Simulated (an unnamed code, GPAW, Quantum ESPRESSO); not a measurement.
# BaAg2As2: valence-band photoemission, part 2 of 7

What would valence photoemission of BaAg2As2 look like, and what sets its shape?

unnamed code, Quantum ESPRESSO 7.5 and GPAW 26.7.0; DFT, PBE, plane-wave PAW, default files, scalar-relativistic (the session's first sound run).

So far: The starting structure; The base run.

### Step 2. The base run (continued)

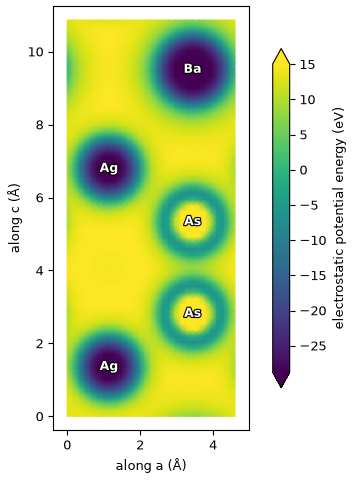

Electrostatic potential energy in the ac plane of the conventional cell at fractional y = 0.000, with atoms of Ba and Ag and As within 0.2 Å of it. With pseudopotentials it is smooth inside the atoms' cores, unlike the true potential. The map starts off the cell's origin, so that atoms lie inside it.

The spectra weight each projected shell by its atomic cross section (Dirac–Hartree–Slater) and angular factor, for unpolarised light with the analyser at 54.7° from the beam. Broadening, on top of any smearing of the DOS itself: a Gaussian of 0.15 eV and a Lorentzian of 0.1 eV plus 0 times the binding energy (full widths), Fermi edge at 20 K. Curves are cut 10 eV under the photon energy, above any shell that the free atom's threshold puts out of reach, or at the lower edge of the window: 11.2 eV at 21.2 eV, 29.6 eV at 100 eV, 29.6 eV at 1486.7 eV and 29.6 eV at 9251.7 eV. A star in tables and legends marks shells that hold the states left over by the projection (1.6 % of the filled ones), a stand-in for orbitals that the files don't project on. Dipole terms alone, which is rough above 3 keV; no background, satellites or final-state effects.

Share of each shell in the spectrum's area (%), by photon energy:

```
shell  21.2 eV  100 eV  1486.7 eV  9251.7 eV
Ba 5s      0.0     6.6        4.6       19.6
Ba 5p      0.0    14.2       12.9       31.7
Ag 5s      0.0     1.2        0.7        2.6
Ag 4d     78.3    57.6       69.0       22.5
As 4s      0.0    10.8        5.4       16.3
As 4p     21.5     9.4        7.1        6.6
```

Cross sections used, in Mb an electron:

```
shell  21.2 eV  100 eV  1486.7 eV  9251.7 eV
Ba 5s        -   0.064     0.0014     4.4e-5
Ba 5p        -   0.047     0.0014     2.4e-5
Ag 5s    0.011   0.015     2.7e-4     7.7e-6
Ag 4d      1.9   0.054     0.0021     4.9e-6
As 4s   0.0061   0.057     9.1e-4     2.0e-5
As 4p      1.3   0.021     5.2e-4     3.5e-6
```

At the Fermi level the DOS is 1.77 states/eV a cell.

### Step 3. With spin–orbit coupling

This step: DFT, PBE, plane-wave PAW, default files, with spin-orbit coupling (unnamed code).

Spin–orbit coupling splits and shifts levels of heavy atoms, so the bands are solved again with spinors.

input.yaml reads:

```yaml
crystal:
  lattice:
    - [-2.30125, 2.30125, 5.4336]
    - [2.30125, -2.30125, 5.4336]
    - [2.30125, 2.30125, -5.4336]
  atoms:
    - { symbol: Ba, position: [0.0, 0.0, 0.0] }
    - { symbol: Ag, position: [0.25, 0.75, 0.5] }
    - { symbol: Ag, position: [0.75, 0.25, 0.5] }
    - { symbol: As, position: [0.6158, 0.6158, 0.0] }
    - { symbol: As, position: [0.3842, 0.3842, 0.0] }
kpoints:
  mp_grid: { grid: [10, 10, 10] }
  band_path:
    path:
      - [[0.0, 0.0, 0.0], [0.0, 0.0, 0.5], [0.25, 0.25, 0.25], [0.0, 0.5, 0.0], [0.0, 0.0, 0.0], [0.5, 0.5, -0.5], [0.294843, 0.705157, -0.294843]]
      - [[-0.294843, 0.294843, 0.294843], [0.0, 0.0, 0.0]]
      - [[0.0, 0.0, 0.5], [-0.089686, 0.089686, 0.5]]
      - [[0.5, 0.5, -0.089686], [0.5, 0.5, -0.5]]
    npoints: 10
scf:
  occupations: { method: fermi_dirac, width: 0.05 }
  n_extra_bands: 28
hamiltonian:
  xc: pbe
  pseudopotentials: { kind: paw_fr }
output:
  forces: true
  stress: true
  dos:
    projected: true
    de: 0.05
    e_range: [-30, 12]
    nscf_kmesh: { grid: [18, 18, 18] }
    method: { smearing: { sigma: 0.08, scheme: gaussian } }
  fatbands: true
magnetization:
  noncollinear: true
  spin_orbit: true
```

Started as:

```console
dft run input.yaml --threads 4 --pin off --max-ram 8192MiB --backend cpu --events-out ev --progress --plain --runs-dir out
```

Numbers of over 12 decimals in the logs are rounded to 6 here.

Output:

```text
[...]
non-collinear run that drives no moment, with spin-orbit: no starting moment large enough to seed its density (crystal.atoms[].spin), no starting occupations that ask for one, no magnetisation constraint and no magnetic field, so the semilocal B_xc is pinned to zero
Crystal: 5 atoms, lattice volume = 115.100 Å³
Basis set: ecut = 420 eV, 2259 PW (Γ), exchange–correlation on 90×90×90 points (8 copies of the dense FFT grid, shifted against one another)
Bands: 106, of which v1, the nominal top of the filled ones, is band 78 counted from 1 (77 counted from 0)
Symmetry: 16 space group operations + 16 with time reversal
[...]
k-points: 102 of 1000
Projection manifold: j_resolved (fully-relativistic pseudo-atomic orbitals)
[...]
SCF iter   1: F=—  HF=-30858.297937 eV  |F-HF|=—  |Δ(HF+E_count)|=         —  Δρ=7.66e-2  dr2=1.43e1  dr2_m=0.00e0 (ungated)  ethr=3.10e-3  |M|=0.00e0 ∫|m|=0.00e0 μB  |m|>n=0.0e0 m-floor=0.0e0 τ_xc=0.0e0  β_m=0.30  ⟨swp⟩=8.7  Hψ=28246  notcnv=0  defer=1252
[...]
spin=Noncollinear: Kerker preconditioning applied to the charge; magnetization (m_x, m_y, m_z) channels mix plain (no charge-response kernel on spin).
SCF iter   2: F=—  HF=-30856.466760 eV  |F-HF|=—  |Δ(HF+E_count)|=    1.83e0  Δρ=3.84e-2  dr2=5.04e0  dr2_m=0.00e0 (ungated)  ethr=3.10e-3  |M|=0.00e0 ∫|m|=0.00e0 μB  |m|>n=0.0e0 m-floor=0.0e0 τ_xc=0.0e0  β_m=0.44  ⟨swp⟩=2.6  Hψ=8245  notcnv=0  defer=1826
[...]
SCF iter  10: F=-30855.093292 eV  HF=-30855.093292 eV  |F-HF|=1.16e-8  |Δ(HF+E_count)|=   1.93e-8  Δρ=4.03e-6  dr2=4.82e-8  dr2_m=0.00e0 (ungated)  ethr=1.28e-10  |M|=0.00e0 ∫|m|=0.00e0 μB  |m|>n=0.0e0 m-floor=0.0e0 τ_xc=0.0e0  ⟨swp⟩=13.3  Hψ=32209  notcnv=0
SCF 1 converged in 10 iterations: F = -30855.093292 eV  dr2 = 4.82e-8
[...]
NSCF: frozen V_eff on 94 k-points
[...]
SCF converged after 10 iterations
Magnetization: |M| = 0.0000 μB,  M = (+0.0000, +0.0000, +0.0000) μB
Absolute magnetization: 0.0000 μB (∫|m|)
  site 0: m = (+0.0000, +0.0000, +0.0000) μB, |m| = 0.0000 μB  (R = 1.44 Å)
  site 1: m = (+0.0000, +0.0000, +0.0000) μB, |m| = 0.0000 μB  (R = 1.12 Å)
  site 2: m = (+0.0000, +0.0000, +0.0000) μB, |m| = 0.0000 μB  (R = 1.12 Å)
  site 3: m = (+0.0000, +0.0000, +0.0000) μB, |m| = 0.0000 μB  (R = 1.04 Å)
  site 4: m = (+0.0000, +0.0000, +0.0000) μB, |m| = 0.0000 μB  (R = 1.04 Å)
Free energy (F): -30855.093292 eV
[...]
Internal energy: -30855.078458 eV  (E = F + TS)
E sigma→0 (E₀):  -30855.085875 eV
Entropy (-TS):   -0.014834 eV (-2.967 meV/atom)
Fermi energy:    12.815544 eV
[...]
--- Forces (eV/Å), atoms counted from 1 ---
  atom   1  Ba    -0.00000000     0.00000000    -0.00000000
  atom   2  Ag     0.00000000     0.00000000     0.00000000
  atom   3  Ag     0.00000000    -0.00000000     0.00000000
  atom   4  As    -0.00000000     0.00000000     0.24012233
  atom   5  As     0.00000000    -0.00000000    -0.24012233
  max |Σ_I F_I| component: 2.78e-17 eV/Å
--- Stress (GPa, compression-positive) ---
        1.836553       0.000000       0.000000
        0.000000       1.836553      -0.000000
        0.000000      -0.000000       4.095545
  P = ⅓ Tr σ = 2.5896 GPa (25.896 kbar)
--- Band table (eV; the first three rows and the last of 102) ---
  k-point 0: bands = [... 74 lower, 11.7141, 11.7141, 11.8555, 11.8555, 12.7995, 12.7995, 14.0108, 14.0108, ... 24 higher]
  k-point 1: bands = [... 74 lower, 11.3164, 11.3164, 11.4349, 11.4349, 13.4379, 13.4379, 14.3673, 14.3673, ... 24 higher]
  k-point 2: bands = [... 74 lower, 10.8974, 10.8974, 10.9829, 10.9829, 14.5652, 14.5652, 14.6532, 14.6532, ... 24 higher]
  k-point 101: bands = [... 74 lower, 11.9007, 11.9007, 12.6744, 12.6744, 13.4138, 13.4138, 13.5474, 13.5474, ... 24 higher]
```

It took 3.1 min on 4 threads of AMD EPYC 9B45 (Zen 5), shared host; peak memory 4.9 GiB.

Numbers from this step:

```
free energy                                    : -30855.0933 eV
energy at zero smearing                        : -30855.0859 eV
smearing term TS                               : 0.01483 eV
pressure                                       : 2.590 GPa
share of occupied states in no projected shell : 0.0166 of the occupied states in the window
DOS at the Fermi level                         : 1.903 states/eV/cell
```

The electronic bands at the labelled points (eV, zero at the Fermi level; # counts the bands kept):

```
     point    #31    #32    #33    #34    #35    #36   #37   #38
         Γ  -1.10  -1.10  -0.96  -0.96  -0.02  -0.02  1.20  1.20
         X  -2.51  -2.51  -2.14  -2.14   0.31   0.31  2.59  2.59
         P  -2.36  -2.36  -2.33  -2.33  -0.25  -0.25  3.63  3.63
         N  -1.17  -1.17  -0.15  -0.15  -0.14  -0.14  1.43  1.43
         Γ  -1.10  -1.10  -0.96  -0.96  -0.02  -0.02  1.20  1.20
         M  -0.92  -0.92  -0.14  -0.14   0.60   0.60  0.73  0.73
         S  -2.17  -2.17   0.12   0.12   1.00   1.00  1.43  1.43
jump to S0  -2.17  -2.17   0.12   0.12   1.00   1.00  1.43  1.43
         Γ  -1.10  -1.10  -0.96  -0.96  -0.02  -0.02  1.20  1.20
 jump to X  -2.51  -2.51  -2.14  -2.14   0.31   0.31  2.59  2.59
         R  -2.65  -2.65  -1.94  -1.94   0.35   0.35  2.58  2.58
 jump to G  -2.65  -2.65  -1.94  -1.94   0.35   0.35  2.58  2.58
         M  -0.92  -0.92  -0.14  -0.14   0.60   0.60  0.73  0.73
```

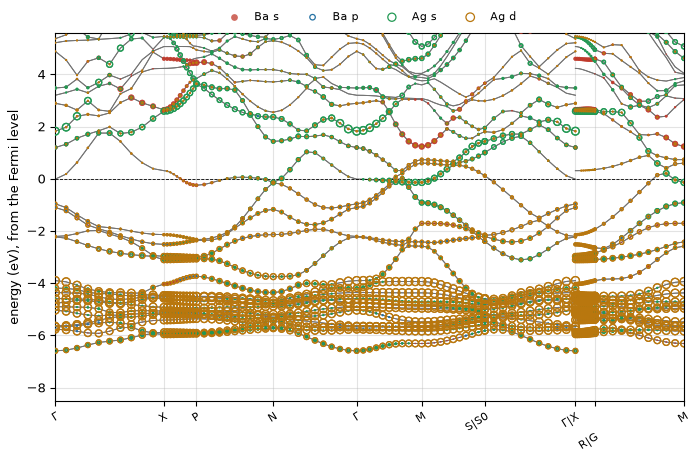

Electronic bands along the path; dots are coloured as in the legend, and their area grows with the weight.

This run's widths, added to any smearing of the DOS itself: Gaussian 0.1 eV, Lorentzian 0.05 eV plus 0.05 an eV of depth. Table of intensity by binding energy, zero at the Fermi level; values in % of the maximum within 13 eV:

```
binding energy (eV)  21.2 eV  40.8 eV  1486.7 eV  5950 eV  8047.8 eV
                0.0     5.53     1.09       2.37     5.11       5.84
                2.5     27.6     9.32       14.1     22.1       23.0
                5.0     85.9     81.7       82.8     84.4       76.0
                7.5     1.94     1.70       1.99     3.07       3.29
               10.0     2.00     1.55       5.75     23.7       31.2
               12.5        -     2.76       12.4     55.1       69.4
               15.0        -     1.98       8.61     38.1       47.5
               17.5        -    0.137      0.465     1.94       2.46
               20.0        -   0.0669      0.221    0.948       1.24
               22.5        -   0.0441      0.200    0.994       1.37
               25.0        -   0.0361      0.397     2.34       3.36
               27.5        -   0.0970       4.15     26.4       38.3
```

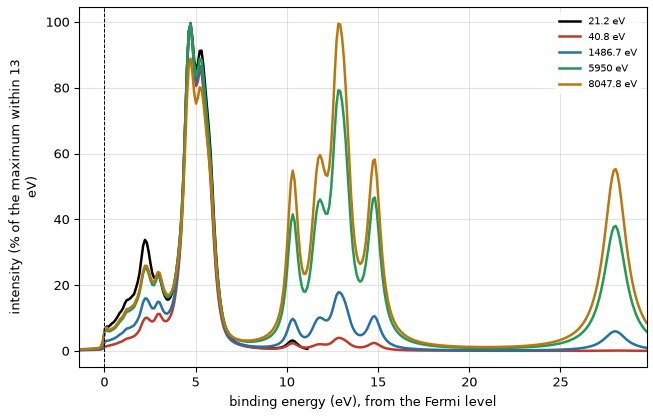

Intensity against binding energy.

Spectra as before, but with a recipe of its own (widths, and in some runs the light), which changes peak heights and what is resolved: Gaussian 0.1 eV, Lorentzian 0.05 eV plus 0.05 times the binding energy, unpolarised light, analyser at 90°, Fermi edge at 300 K; some photon energies differ too.

Side by side:

```
                               quantity  this run  base run  difference
DOS at the Fermi level (states/eV/cell)    1.9034    1.7677       0.136
```

### Step 4. With LDA

This step: DFT, LDA, plane-wave PAW, default files, scalar-relativistic (unnamed code).

The run is repeated with LDA on the same cell, to see how much the levels hang on the functional.

input.yaml: that of step 3 with these lines changed.

```diff
@@ -22,6 +22,6 @@
   occupations: { method: fermi_dirac, width: 0.05 }
-  n_extra_bands: 28
+  n_extra_bands: 14
 hamiltonian:
-  xc: pbe
-  pseudopotentials: { kind: paw_fr }
+  xc: lda
+  pseudopotentials: { kind: paw }
 output:
@@ -34,6 +34,2 @@
     nscf_kmesh: { grid: [18, 18, 18] }
-    method: { smearing: { sigma: 0.08, scheme: gaussian } }
   fatbands: true
-magnetization:
-  noncollinear: true
-  spin_orbit: true
```

Output:

```text
[...]
Crystal: 5 atoms, lattice volume = 115.100 Å³
Basis set: ecut = 420 eV, 2259 PW (Γ)
Bands: 53, of which v1, the nominal top of the filled ones, is band 39 counted from 1 (38 counted from 0)
Symmetry: 16 space group operations
[...]
k-points: 102 of 1000
[...]
SCF iter   1: F=—  HF=-30245.749634 eV  |F-HF|=—  |Δ(HF+E_count)|=         —  Δρ=6.99e-3  dr2=4.26e-2  ethr=1.77e-3  ⟨swp⟩=7.1  Hψ=23152  notcnv=0  defer=366
[...]
SCF iter   8: F=-30245.737180 eV  HF=-30245.737180 eV  |F-HF|=3.95e-8  |Δ(HF+E_count)|=   5.61e-8  Δρ=7.28e-6  dr2=5.48e-8  ethr=1.28e-10  ⟨swp⟩=12.9  Hψ=29877  notcnv=0
SCF 1 converged in 8 iterations: F = -30245.737180 eV  dr2 = 5.48e-8
[...]
SCF converged after 8 iterations
Free energy (F): -30245.737180 eV
[...]
Internal energy: -30245.721549 eV  (E = F + TS)
E sigma→0 (E₀):  -30245.729364 eV
Entropy (-TS):   -0.015631 eV (-3.126 meV/atom)
Fermi energy:    12.438889 eV
[...]
--- Forces (eV/Å), atoms counted from 1 ---
  atom   1  Ba     0.00000000     0.00000000    -0.00000000
  atom   2  Ag     0.00000000    -0.00000000     0.00000000
  atom   3  Ag     0.00000000     0.00000000     0.00000000
  atom   4  As    -0.00000000     0.00000000     0.46293500
  atom   5  As    -0.00000000     0.00000000    -0.46293500
  max |Σ_I F_I| component: 7.59e-19 eV/Å
--- Stress (GPa, compression-positive) ---
       -4.357912      -0.000000      -0.000000
       -0.000000      -4.357912      -0.000000
       -0.000000      -0.000000      -2.073518
  P = ⅓ Tr σ = -3.5964 GPa (-35.964 kbar)
--- Band table (eV; the first three rows and the last of 102) ---
  k-point 0: bands = [... 35 lower, 10.2524, 10.2524, 11.4623, 11.4623, 12.4076, 13.5258, 14.1652, 15.3620, ... 10 higher]
  k-point 1: bands = [... 35 lower, 10.0508, 10.3737, 10.9974, 11.0825, 13.0601, 13.9027, 14.7513, 15.1009, ... 10 higher]
  k-point 2: bands = [... 35 lower, 9.7686, 10.4926, 10.5703, 10.6370, 14.1396, 14.2693, 14.8577, 15.0688, ... 10 higher]
  k-point 101: bands = [... 35 lower, 9.9890, 10.7595, 11.4342, 12.2680, 13.1524, 13.1524, 13.6104, 15.4605, ... 10 higher]
```

Elapsed: 13 s, on 4 threads; peak memory 1.5 GiB.

This step gave:

```
free energy                                    : -30245.7372 eV
energy at zero smearing                        : -30245.7294 eV
smearing term TS                               : 0.01563 eV
Fermi energy                                   : 12.44 eV
pressure                                       : -3.596 GPa
share of occupied states in no projected shell : 0.0165 of the occupied states in the window
DOS at the Fermi level                         : 1.894 states/eV/cell
```

Electronic bands along the path, in eV, zero at the Fermi level; # counts the bands kept:

```
     point    #14    #15    #16    #17    #18   #19   #20   #21
         Γ  -2.19  -2.19  -0.98  -0.98  -0.03  1.09  1.73  2.92
         X  -3.08  -2.96  -2.46  -2.11   0.30  2.56  2.61  4.25
         P  -3.03  -3.03  -2.31  -2.31  -0.27  3.62  3.62  3.82
         N  -3.75  -2.10  -1.14  -0.18  -0.11  1.43  2.33  2.57
         Γ  -2.19  -2.19  -0.98  -0.98  -0.03  1.09  1.73  2.92
         M  -2.45  -1.68  -1.00  -0.17   0.71  0.71  1.17  3.02
         S  -2.41  -2.16  -2.15   0.16   0.96  1.39  1.83  1.94
jump to S0  -2.41  -2.16  -2.15   0.16   0.96  1.39  1.83  1.94
         Γ  -2.19  -2.19  -0.98  -0.98  -0.03  1.09  1.73  2.92
 jump to X  -3.08  -2.96  -2.46  -2.11   0.30  2.56  2.61  4.25
         R  -3.06  -2.86  -2.61  -1.90   0.35  2.55  2.64  4.02
 jump to G  -3.06  -2.86  -2.61  -1.90   0.35  2.55  2.64  4.02
         M  -2.45  -1.68  -1.00  -0.17   0.71  0.71  1.17  3.02
```

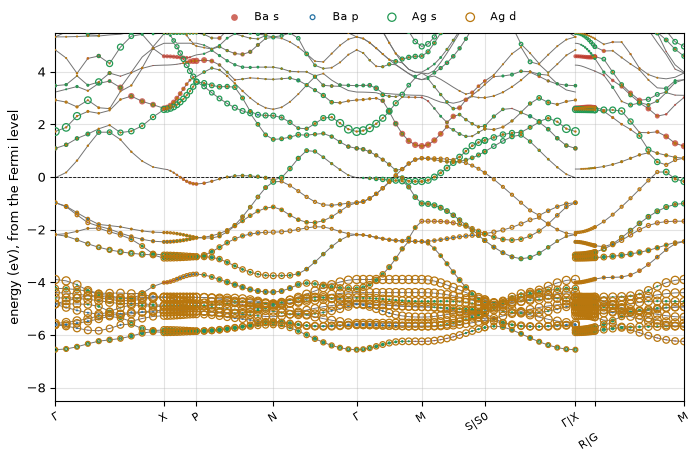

Electronic bands along the path; dots are coloured as in the legend, and their area grows with the weight.

Maxima picked by a test of local sharpness, so broad peaks and shoulders can be missing; peaks within 0.45 eV of a curve's cut are left out. Valence peaks, by row:

```
photon energy (eV)  binding energy (eV)  height (% of the maximum within 13 eV)  main shell  its share (%)
              21.2                 4.95                                     100       Ag 4d          84.19
              21.2                  2.2                                   39.37       As 4p          79.32
               100                   28                                   7.988       Ba 5s          98.79
               100                13.35                                   13.57       Ba 5p             77
               100                11.85                                   11.27       As 4s          76.31
               100                10.35                                   13.11       As 4s          83.79
               100                  4.9                                     100       Ag 4d          96.62
              1254                   28                                   4.984       Ba 5s          98.25
              1254                13.35                                   20.23       Ba 5p          91.61
              1254                10.35                                    7.11       As 4s          68.48
              1254                  4.9                                     100       Ag 4d          96.94
              1254                 2.35                                   13.63       Ag 4d          58.43
              1487                   28                                   5.882       Ba 5s          98.37
              1487                13.35                                   23.73       Ba 5p          91.97
              1487                10.35                                   8.037       As 4s          70.39
              1487                  4.9                                     100       Ag 4d          96.64
              1487                 2.35                                   14.11       Ag 4d          56.27
              9252                   28                                   61.68       Ba 5s          99.38
              9252                13.35                                   133.1       Ba 5p           91.5
              9252                11.95                                   56.68       As 4s          57.21
              9252                10.35                                   49.15       As 4s           86.5
              9252                  4.9                                   73.32       Ag 4d          84.61
              9252                 2.35                                    21.5       As 4p          44.64
```

Spectra as before, but with a recipe of its own (widths, and in some runs the light), which changes peak heights and what is resolved: Gaussian 0.6 eV, Lorentzian 0.05 eV plus 0.05 times the binding energy, linear light, analyser at 30°, Fermi edge at 77 K; some photon energies differ too.

The two runs compared:

```
                               quantity  this run  base run  difference
DOS at the Fermi level (states/eV/cell)    1.8944    1.7677       0.127
```

(Continued in part 3 of 7.)

[Logs are printed without paths, hosts, clocks, repeated set-up lines and the standing remarks that a program may print on its own settings, such as how far it seeks lower states.]

[Hosts, paths, dates, database ids (printed as entryN), source tags and the programs' standing remarks are cut or masked in the printed files.]

[Maps of the electrostatic potential energy from the unnamed code leave out the sawtooth potential of an applied field or a dipole correction, so their vacuum need not be flat; work functions include it.]

[Peak lists hold at most the 14 tallest peaks of each spectrum; further lines can be left out.]
